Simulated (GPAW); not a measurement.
**Cu2O (Cuprite): G0W0 with GPAW, start to end**

Aim: the G0W0 gap of Cu2O (Cuprite) on PBE, step by step.

Method: PBE and many-body steps on it, plane waves, in GPAW 26.7.0.

The database entry behind the starting cell differs from later determinations by our own check (0.1 to 0.3 % short, probably kX units), so it need not match the best structure at ambient conditions.

## (1) Set-up

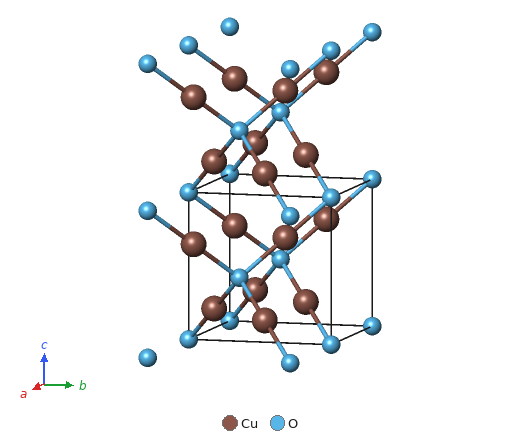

The starting structure, seen slightly off an axis (copper brown, oxygen blue). 2×1×2 cells are drawn. Bonds to atoms that aren't drawn are left out. Some periodic images of atoms are drawn too.

The cell and positions come from the Crystallography Open Database and are kept as given unless a step says otherwise.

## (2) Ground state

This step: GPAW 26.7.0; DFT, PBE, plane waves, PAW.

The ground-state density comes first.

Input file run.py:

```python
import json
import numpy as np
from gpaw.mpi import world
from ase import Atoms
from gpaw import GPAW, PW, FermiDirac

atoms = Atoms(['Cu', 'Cu', 'Cu', 'Cu', 'O', 'O'],
    cell=[[4.2600000000, 0.0000000000, 0.0000000000],
      [0.0000000000, 4.2600000000, 0.0000000000],
      [0.0000000000, 0.0000000000, 4.2600000000]],
    scaled_positions=[[0.2500000000, 0.2500000000, 0.2500000000],
      [0.2500000000, 0.7500000000, 0.7500000000],
      [0.7500000000, 0.7500000000, 0.2500000000],
      [0.7500000000, 0.2500000000, 0.7500000000],
      [0.0000000000, 0.0000000000, 0.0000000000],
      [0.5000000000, 0.5000000000, 0.5000000000]],
    pbc=(True, True, True))
calc = GPAW(mode=PW(600),
    xc='PBE',
    kpts={'size': (6, 6, 6), 'gamma': True},
    occupations=FermiDirac(0.001),
    nbands=-9,
    convergence={'density': 1e-6, 'bands': -3},
    maxiter=100,
    txt='gs.txt')
atoms.calc = calc
res = {'energy': atoms.get_potential_energy()}
kpts = calc.get_ibz_k_points()
res['kpts'] = kpts
res['eigenvalues'] = [calc.get_eigenvalues(kpt=k) for k in range(len(kpts))]
res['n_electrons'] = calc.get_number_of_electrons()
calc.write('gs.gpw')

if world.rank == 0:
    with open('result.json', 'w') as f:
        json.dump(res, f, default=lambda x: x.tolist())
```

Launch:

```console
mpirun -n 4 gpaw python run.py
```

Numbers of over 12 decimals in the logs are rounded to 6 here.

Log:

```text
__  _  _
 | _ |_)|_||  |
 |__||  | ||/\| - 26.7.0

Input parameters:
  mode=PW(ecut=600.0),
  convergence={'density': 1e-06, 'bands': -3},
  kpts=MonkhorstPack(size=(6, 6, 6), gamma=True),
  maxiter=100,
  nbands=-9,
  occupations=Occupations(name='fermi-dirac', width=0.001, fixmagmom=False),
  xc=XC(name='PBE')
  [... matrices ...]
Diagonalizing LCAO Hamiltonian
Converting LCAO to pw mode
    .---------.
   /|         |
  / | Cu      |
 *  |         |
 |  |  O CuCu |
 |  .---------.
 | /Cu       /
 |/         /
 O---------*

Atoms  # Å, Bohr magnetons
|   | symbol |        x |        y |        z |    initial magnetic moments |
| 0 |     Cu | 1.065000 | 1.065000 | 1.065000 | ( 0.0000,  0.0000,  0.0000) |
| 1 |     Cu | 1.065000 | 3.195000 | 3.195000 | ( 0.0000,  0.0000,  0.0000) |
| 2 |     Cu | 3.195000 | 3.195000 | 1.065000 | ( 0.0000,  0.0000,  0.0000) |
| 3 |     Cu | 3.195000 | 1.065000 | 3.195000 | ( 0.0000,  0.0000,  0.0000) |
| 4 |      O | 0.000000 | 0.000000 | 0.000000 | ( 0.0000,  0.0000,  0.0000) |
| 5 |      O | 2.130000 | 2.130000 | 2.130000 | ( 0.0000,  0.0000,  0.0000) |

Unit cell  # Å
| periodic |        x |        y |        z |  lengths |    angles |
|      yes | 4.260000 | 0.000000 | 0.000000 | 4.260000 | 90.000000 |
|      yes | 0.000000 | 4.260000 | 0.000000 | 4.260000 | 90.000000 |
|      yes | 0.000000 | 0.000000 | 4.260000 | 4.260000 | 90.000000 |

Number of symmetries: 24
Symmetry operations  # r_c * U_cc + t_c -> r_c
|    | kind |            matrix            |
|  0 |  E   |  1, 0, 0,  0, 1, 0,  0, 0, 1 |
|  1 |  σ   |  1, 0, 0,  0, 0, 1,  0, 1, 0 |
|  2 |  σ   |  1, 0, 0,  0, 0,-1,  0,-1, 0 |
|  3 |  C2  |  1, 0, 0,  0,-1, 0,  0, 0,-1 |
|  4 |  σ   |  0, 1, 0,  1, 0, 0,  0, 0, 1 |
|  5 |  C3  |  0, 1, 0,  0, 0, 1,  1, 0, 0 |
|  6 |  C3  |  0, 1, 0,  0, 0,-1, -1, 0, 0 |
|  7 |  S4  |  0, 1, 0, -1, 0, 0,  0, 0,-1 |
|  8 |  C3  |  0, 0, 1,  1, 0, 0,  0, 1, 0 |
|  9 |  σ   |  0, 0, 1,  0, 1, 0,  1, 0, 0 |
| 10 |  S4  |  0, 0, 1,  0,-1, 0, -1, 0, 0 |
| 11 |  C3  |  0, 0, 1, -1, 0, 0,  0,-1, 0 |
| 12 |  C3  |  0, 0,-1,  1, 0, 0,  0,-1, 0 |
| 13 |  σ   |  0, 0,-1,  0, 1, 0, -1, 0, 0 |
| 14 |  S4  |  0, 0,-1,  0,-1, 0,  1, 0, 0 |
| 15 |  C3  |  0, 0,-1, -1, 0, 0,  0, 1, 0 |
| 16 |  S4  |  0,-1, 0,  1, 0, 0,  0, 0,-1 |
| 17 |  C3  |  0,-1, 0,  0, 0, 1, -1, 0, 0 |
| 18 |  C3  |  0,-1, 0,  0, 0,-1,  1, 0, 0 |
| 19 |  σ   |  0,-1, 0, -1, 0, 0,  0, 0, 1 |
| 20 |  C2  | -1, 0, 0,  0, 1, 0,  0, 0,-1 |
| 21 |  S4  | -1, 0, 0,  0, 0, 1,  0,-1, 0 |
| 22 |  S4  | -1, 0, 0,  0, 0,-1,  0, 1, 0 |
| 23 |  C2  | -1, 0, 0,  0,-1, 0,  0, 0, 1 |

BZ-sampling:
  Number of BZ points: 216
  Number of IBZ points: 20

  Monkhorst-Pack size: [6, 6, 6]
  Monkhorst-Pack shift: [0.083333, 0.083333, 0.083333]

K-points  # in reciprocal-cell coordinates
|     |                                coordinates |     weight |
|   0 | (  0.00000000,   0.00000000,   0.00000000) | 0.00462963 |
|   1 | (  0.16666667,   0.00000000,   0.00000000) | 0.02777778 |
|   2 | (  0.16666667,   0.16666667,   0.00000000) | 0.05555556 |
|   3 | (  0.16666667,   0.16666667,   0.16666667) | 0.03703704 |
|   4 | (  0.33333333,   0.00000000,   0.00000000) | 0.02777778 |
|   5 | (  0.33333333,   0.16666667,   0.00000000) | 0.11111111 |
|   6 | (  0.33333333,   0.16666667,   0.16666667) | 0.11111111 |
|   7 | (  0.33333333,   0.33333333,   0.00000000) | 0.05555556 |
|   8 | (  0.33333333,   0.33333333,   0.16666667) | 0.11111111 |
|   9 | (  0.33333333,   0.33333333,   0.33333333) | 0.03703704 |
| ... |                                            |            |
|  19 | (  0.50000000,   0.50000000,   0.50000000) | 0.00462963 |

Plane wave coefficients: 2601
Cutoff: 600.0 eV

Spin-components: 1 (collinear spins)
Bands:           37
Projectors:      34
Spin-degeneracy: 2
Datatype:        complex128

  Storage: CPU
  Wave functions: 30_227_520 bytes (7_556_880 per core)
  Projectors: 21_240_960 bytes (5_310_240 per core)
  [... matrices ...]
Parallelization:
  kpt:    4
  domain: 1
  band:   1

Density:
  Valence electrons: 56.0
  Components: 1
  Grid points: [25 25 25]
  Charge: 0.0  # |e|

Potential:
  Grid points: [25 25 25]

species:
  Cu:
    name:    Copper
    Z:       29.0
    valence: 11
    core:    18
    charge:  0.0  # [|e|]
    compensation charges:
      type: gauss
      rc: 0.33  # [Å]
      lmax: 2
    cutoffs:
      filter: 2.06  # [Å]
      core: 2.43  # [Å]
    projectors
    | kind |    occ | energy [eV] | rcut [Å] |
    |   4s |  1.000 |      -4.609 |    1.164 |
    |   4p |  0.000 |      -0.698 |    1.164 |
    |   3d | 10.000 |      -5.039 |    1.058 |
    |    s |        |      22.603 |    1.164 |
    |    p |        |      26.513 |    1.164 |
    |    d |        |      22.172 |    1.058 |

    Using partial waves for Cu as LCAO basis

  O:
    name:    Oxygen
    Z:       8.0
    valence: 6
    core:    2
    charge:  0.0  # [|e|]
    compensation charges:
      type: gauss
      rc: 0.21  # [Å]
      lmax: 2
    cutoffs:
      filter: 1.17  # [Å]
      core: 0.83  # [Å]
    projectors
    | kind |    occ | energy [eV] | rcut [Å] |
    |   2s |  2.000 |     -23.961 |    0.688 |
    |   2p |  4.000 |      -9.029 |    0.598 |
    |    s |        |       3.251 |    0.688 |
    |    p |        |      18.182 |    0.598 |
    |    d |        |       0.000 |    0.619 |

    Using partial waves for O as LCAO basis

Reference energy: -184167.511967  # eV

eigensolver:
  PPCG
  Converge bands: -3
  niter=2

density mixing:
  MSR1-Mixer
  Pratt-step length: 0.05
  Maximum mixing coefficient: 0.75
  Old densities: 10
  SVD Regularization: 0.005
  Good broyden scale: 1.0
  Trust region scale: 1.0
  Backstep threshold: 4.0
  History deletion threshold: 6.0
  Fourier metric: weight=20.0, sigma=0.015

occupation numbers:
  Fermi-Dirac:
    width: 0.0010  # eV

poisson solver:
  ecut: 4800.0  # eV

xc functional:
  name: PBE with 2 nearest neighbor stencil

Initialization done in: 2.544 s

convergence criteria:
- Maximum integral of absolute [dens]ity change: 1e-06 electrons / valence electron
- Maximum [total energy] change in last 3 cyles: 0.0005 eV / valence electron
- Maximum integral of absolute [eigenst]ate change: 4e-08 eV^2 / valence electron
maximum number of iterations: 100

SCF iterations
|iter     |     time |      energy | eigst |  dens |
|iter:   1|  |  -33.110450 | +0.63 |       |
|iter:   2|  |  -30.639536 | -0.73 | -0.96 |
|iter:   3|  |  -27.207449 | -0.60 | -1.09 |
|iter:   4|  |  -27.151463 | -2.08 | -1.73 |
|iter:   5|  |  -27.117300 | -2.64 | -1.87 |
|iter:   6|  |  -27.115344 | -3.46 | -2.50 |
|iter:   7|  |  -27.115383c| -4.43 | -3.13 |
|iter:   8|  |  -27.115399c| -4.84 | -3.47 |
|iter:   9|  |  -27.115398c| -5.30 | -4.22 |
|iter:  10|  |  -27.115397c| -5.57 | -4.50 |
|iter:  11|  |  -27.115397c| -5.74 | -4.85 |
|iter:  12|  |  -27.115397c| -5.87 | -5.93 |
|iter:  13|  |  -27.115397c| -6.02 | -6.29c|
|iter:  14|  |  -27.115397c| -6.15 | -7.16c|
|iter:  15|  |  -27.115397c| -6.29 | -7.50c|
|iter:  16|  |  -27.115397c| -6.42 | -7.85c|
|iter:  17|  |  -27.115397c| -6.57 | -7.81c|
|iter:  18|  |  -27.115397c| -6.69 | -8.30c|
|iter:  19|  |  -27.115397c| -6.84 | -8.10c|
|iter:  20|  |  -27.115397c| -6.96 | -9.12c|
|iter:  21|  |  -27.115397c| -7.10 | -8.83c|
|iter:  22|  |  -27.115397c| -7.25 | -9.11c|
|iter:  23|  |  -27.115397c| -7.18 | -9.58c|
|iter:  24|  |  -27.115397c| -6.99 | -9.51c|
|iter:  25|  |  -27.115397c| -7.45c| -9.90c|

Converged in 25 steps
SCF loop duration: 11.519 s (0.461 s/step)
Energy contributions relative to reference atoms: (reference = -184167.511967)
  [... matrices ...]
Energy contributions:
  Kinetic:          -6.208742
  Coulomb:          -2.947397
  Zero:              0.471121
  External:          0.000000
  Xc:              -18.430379
  Entropy:          -0.000000
  Spinorbit:         0.000000
  ----------------------------
  Free energy:     -27.115397
  Extrapolated:    -27.115397

dipole moment: (-11.952808, -11.952808, -11.952808)  # |e|*Ang

Fermi level: 5.782
Eigenvalues  # (at kpt = [0.000, 0.000, 0.000])
| band index |      eig [eV] | occ [0-2] |
|          0 |       -14.786 |     2.000 |
|        ... |               |           |
|         20 |         3.585 |     2.000 |
|         21 |         3.585 |     2.000 |
|         22 |         3.778 |     2.000 |
|         23 |         3.778 |     2.000 |
|         24 |         3.778 |     2.000 |
|         25 |         5.354 |     2.000 |
|         26 |         5.354 |     2.000 |
|         27 |         5.354 |     2.000 |
|         28 |         5.898 |     0.000 |
[...]
|         32 |        13.296 |     0.000 |
|         33 |        13.296 |     0.000 |
|         34 |        14.668 |     0.000 |
|         35 |        14.668 |     0.000 |
|         36 |        15.908 |     0.000 |

Gap: 0.544 eV
Transition (v -> c):
  (s=0, k=0, n=27, [0.00, 0.00, 0.00]) -> (s=0, k=0, n=28, [0.00, 0.00, 0.00])
No difference between direct/indirect transitions
# Writing to gs.gpw (mode='')
  [... matrices ...]
```

It took 16 s on 4 MPI ranks of Intel Xeon 6975P-C (Granite Rapids), shared host; peak memory 0.8 GiB.

This step gave:

- total energy: -27.12 eV
- gap: 0.5438 eV
- k of the valence top: 0, 0, 0
- k of the conduction bottom: 0, 0, 0
- least direct gap: 0.5438 eV

The gap is direct, at Γ.

## (3) Bands along the symmetry lines

Levels along a band path, at the cheap level, show where the edges lie and whether the meshes to come will hold them.

Input file run.py:

```python
import json
import numpy as np
from gpaw.mpi import world
from gpaw import GPAW

path = [[0.000000, 0.000000, 0.000000],
    [0.000000, 0.062500, 0.000000],
    [0.000000, 0.125000, 0.000000],
    [0.000000, 0.187500, 0.000000],
    [0.000000, 0.250000, 0.000000],
    [0.000000, 0.312500, 0.000000],
    [0.000000, 0.375000, 0.000000],
    [0.000000, 0.437500, 0.000000],
    [0.000000, 0.500000, 0.000000],
    [0.062500, 0.500000, 0.000000],
    [0.125000, 0.500000, 0.000000],
    [0.187500, 0.500000, 0.000000],
    [0.250000, 0.500000, 0.000000],
    [0.312500, 0.500000, 0.000000],
    [0.375000, 0.500000, 0.000000],
    [0.437500, 0.500000, 0.000000],
    [0.500000, 0.500000, 0.000000],
    [0.437500, 0.437500, 0.000000],
    [0.375000, 0.375000, 0.000000],
    [0.312500, 0.312500, 0.000000],
    [0.250000, 0.250000, 0.000000],
    [0.187500, 0.187500, 0.000000],
    [0.125000, 0.125000, 0.000000],
    [0.062500, 0.062500, 0.000000],
    [0.000000, 0.000000, 0.000000],
    [0.062500, 0.062500, 0.062500],
    [0.125000, 0.125000, 0.125000],
    [0.187500, 0.187500, 0.187500],
    [0.250000, 0.250000, 0.250000],
    [0.312500, 0.312500, 0.312500],
    [0.375000, 0.375000, 0.375000],
    [0.437500, 0.437500, 0.437500],
    [0.500000, 0.500000, 0.500000],
    [0.437500, 0.500000, 0.437500],
    [0.375000, 0.500000, 0.375000],
    [0.312500, 0.500000, 0.312500],
    [0.250000, 0.500000, 0.250000],
    [0.187500, 0.500000, 0.187500],
    [0.125000, 0.500000, 0.125000],
    [0.062500, 0.500000, 0.062500],
    [0.000000, 0.500000, 0.000000],
    [0.500000, 0.500000, 0.500000],
    [0.500000, 0.500000, 0.437500],
    [0.500000, 0.500000, 0.375000],
    [0.500000, 0.500000, 0.312500],
    [0.500000, 0.500000, 0.250000],
    [0.500000, 0.500000, 0.187500],
    [0.500000, 0.500000, 0.125000],
    [0.500000, 0.500000, 0.062500],
    [0.500000, 0.500000, 0.000000]]
calc = GPAW('gs.gpw').fixed_density(kpts=path,
    symmetry='off',
    nbands=38,
    convergence={'bands': 34},
    txt='bands.txt')
res = {}
kpts = calc.get_ibz_k_points()
res['kpts'] = kpts
res['eigenvalues'] = [calc.get_eigenvalues(kpt=k) for k in range(len(kpts))]
res['n_electrons'] = calc.get_number_of_electrons()

if world.rank == 0:
    with open('result.json', 'w') as f:
        json.dump(res, f, default=lambda x: x.tolist())
```

Launch:

```console
mpirun -n 4 gpaw python run.py
```

Log:

```text
Diagonalizing LCAO Hamiltonian
Converting LCAO to pw mode
convergence criteria:
- Maximum integral of absolute [eigenst]ate change: 4e-08 eV^2 / valence electron
maximum number of iterations: 100

SCF iterations
|iter     |     time |      energy | eigst |  dens |
|iter:   1|  |             | +0.51 |       |
|iter:   2|  |             | -0.85 |       |
|iter:   3|  |             | -1.85 |       |
[...]
|iter:   9|  |             | -6.43 |       |
|iter:  10|  |             | -7.04 |       |
|iter:  11|  |             | -7.61c|       |
SCF steps: 11
  __  _  _
 | _ |_)|_||  |
 |__||  | ||/\| - 26.7.0

Input parameters:
  mode=PW(ecut=600.0),
  convergence={'bands': 34},
  gpts=array([25, 25, 25]),
  kpts=KPoints(kpts=array([[0.    , 0.    , 0.    ],
         [0.    , 0.0625, 0.    ],
         [0.    , 0.125 , 0.    ],
         [0.    , 0.1875, 0.    ],
         [0.    , 0.25  , 0.    ],
         [0.    , 0.3125, 0.    ],
         [0.    , 0.375 , 0.    ],
         [0.    , 0.4375, 0.    ],
[...]
[0.0625, 0.5   , 0.    ],
[...]
[0.1875, 0.5   , 0.    ],
[...]
[0.3125, 0.5   , 0.    ],
[...]
[0.4375, 0.5   , 0.    ],
[...]
[0.4375, 0.4375, 0.    ],
[...]
[0.3125, 0.3125, 0.    ],
[...]
[0.1875, 0.1875, 0.    ],
[...]
[0.0625, 0.0625, 0.    ],
[...]
[0.0625, 0.0625, 0.0625],
[...]
[0.1875, 0.1875, 0.1875],
[...]
[0.3125, 0.3125, 0.3125],
[...]
[0.4375, 0.4375, 0.4375],
[...]
[0.4375, 0.5   , 0.4375],
[...]
[0.3125, 0.5   , 0.3125],
[...]
[0.1875, 0.5   , 0.1875],
[...]
[0.0625, 0.5   , 0.0625],
[...]
[0.5   , 0.5   , 0.4375],
[...]
[0.5   , 0.5   , 0.3125],
         [0.5   , 0.5   , 0.25  ],
         [0.5   , 0.5   , 0.1875],
         [0.5   , 0.5   , 0.125 ],
         [0.5   , 0.5   , 0.0625],
         [0.5   , 0.5   , 0.    ]])),
  maxiter=100,
  nbands=38,
  occupations=Occupations(name='fermi-dirac', width=0.001, fixmagmom=False),
  parallel={},
  symmetry=Symmetry(point_group=False, time_reversal=False),
  xc=XC(name='PBE')
```

Wall time 17 s (4 MPI ranks); peak memory 0.92 GiB; 67 s of CPU time.

Numbers from this step:

```yaml
gap: 0.5438 eV
k_of_the_valence_top: 0, 0, 0
k_of_the_conduction_bottom: 0, 0, 0
least_direct_gap: 0.5438 eV
```

The gap is 0.544 eV, as in the run before at this level.

Electronic bands along the path, in eV, zero at the top of the highest filled band:

```csv
point,band 25,band 26,band 27,band 28,band 29,band 30,band 31,band 32
Γ,-1.58,0.00,0.00,0.00,0.54,1.23,1.23,7.94
X,-1.21,-1.21,-0.39,-0.39,2.27,2.27,4.23,4.23
M,-1.22,-1.22,-0.66,-0.66,1.92,1.92,3.86,3.86
Γ,-1.58,0.00,0.00,0.00,0.54,1.23,1.23,7.94
R,-0.99,-0.57,-0.57,-0.57,2.45,2.45,2.45,4.90
X,-1.21,-1.21,-0.39,-0.39,2.27,2.27,4.23,4.23
jump to R,-0.99,-0.57,-0.57,-0.57,2.45,2.45,2.45,4.90
M,-1.22,-1.22,-0.66,-0.66,1.92,1.92,3.86,3.86
```

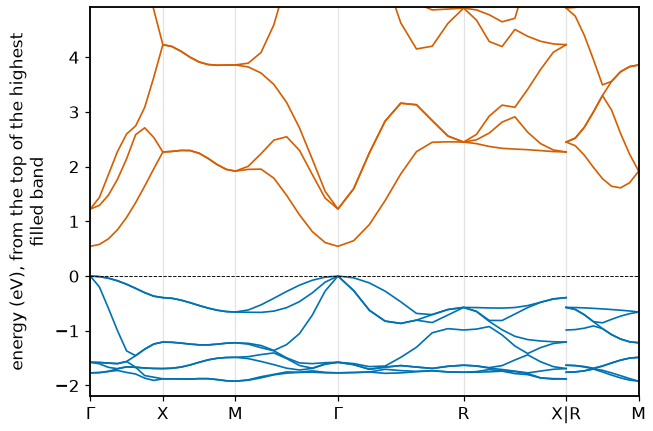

Electronic bands along the path; lines of filled and empty bands in two colours.

## (4) Empty states on the mesh, 4×4×4 mesh, 332 bands

The sums over transitions need many empty states on a uniform mesh; this step solves for them.

Input file run.py:

```python
import json
import numpy as np
from gpaw.mpi import world
from gpaw import GPAW

calc = GPAW('gs.gpw').fixed_density(kpts={'size': (4, 4, 4), 'gamma': True},
    parallel={'domain': 1, 'band': 1},
    txt='nscf.txt')
calc.diagonalize_full_hamiltonian(nbands=332)
calc.write('full.gpw', mode='all')
res = {}
kpts = calc.get_ibz_k_points()
res['kpts'] = kpts
res['eigenvalues'] = [calc.get_eigenvalues(kpt=k) for k in range(len(kpts))]
res['n_electrons'] = calc.get_number_of_electrons()

if world.rank == 0:
    with open('result.json', 'w') as f:
        json.dump(res, f, default=lambda x: x.tolist())
```

Launch:

```console
mpirun -n 4 gpaw python run.py
```

Log:

```text
Diagonalizing LCAO Hamiltonian
Converting LCAO to pw mode
convergence criteria:
- Maximum integral of absolute [eigenst]ate change: 4e-08 eV^2 / valence electron
maximum number of iterations: 100

SCF iterations
|iter     |     time |      energy | eigst |  dens |
|iter:   1|  |             | +0.54 |       |
|iter:   2|  |             | -0.85 |       |
|iter:   3|  |             | -1.85 |       |
[...]
|iter:   9|  |             | -6.27 |       |
|iter:  10|  |             | -6.87 |       |
|iter:  11|  |             | -7.51c|       |
SCF steps: 11
  __  _  _
 | _ |_)|_||  |
 |__||  | ||/\| - 26.7.0

Input parameters:
  mode=PW(ecut=600.0),
  convergence={'density': 1e-06, 'bands': -3},
  gpts=array([25, 25, 25]),
  kpts=MonkhorstPack(size=(4, 4, 4), gamma=True),
  maxiter=100,
  nbands=37,
  occupations=Occupations(name='fermi-dirac', width=0.001, fixmagmom=False),
  parallel={'domain': 1, 'band': 1},
  xc=XC(name='PBE')
Matrix size: 2561x2561
# Writing to full.gpw (mode='all')
  [... matrices ...]

timing:  # [seconds]
  Total: 33.219  # ━━━━━━━━━━━━━━━━━━━━━━━━━━━━━━━━━━━━━━━━━━━━━━━━━━━━━━━━━━
```

It took 41 s on 4 MPI ranks; peak memory 2.9 GiB; 2.7 min of CPU time.

This step gave:

```yaml
gap: 0.5438 eV
k_of_the_valence_top: 0, 0, 0
k_of_the_conduction_bottom: 0, 0, 0
least_direct_gap: 0.5438 eV
k_points_computed: 10
lowest_point_of_the_top_converged_band_above_the_valence_top: 133.0171 eV
```

On this mesh the gap is 0.544 eV.

(Continued in part 2 of 2.)

[Paths, hosts, dates, memory and timing lines, banners, echoed tables and standing remarks are left out of the program output.]

[Logs are printed without paths, hosts, clocks, repeated set-up lines and the standing remarks that a program may print on its own settings, such as how far it seeks lower states.]

[Runs of the session that timed out or met a known fault of the program may be left out.]

[Hosts, paths, dates, database ids (printed as entryN), source tags and the programs' standing remarks are cut or masked in the printed files.]
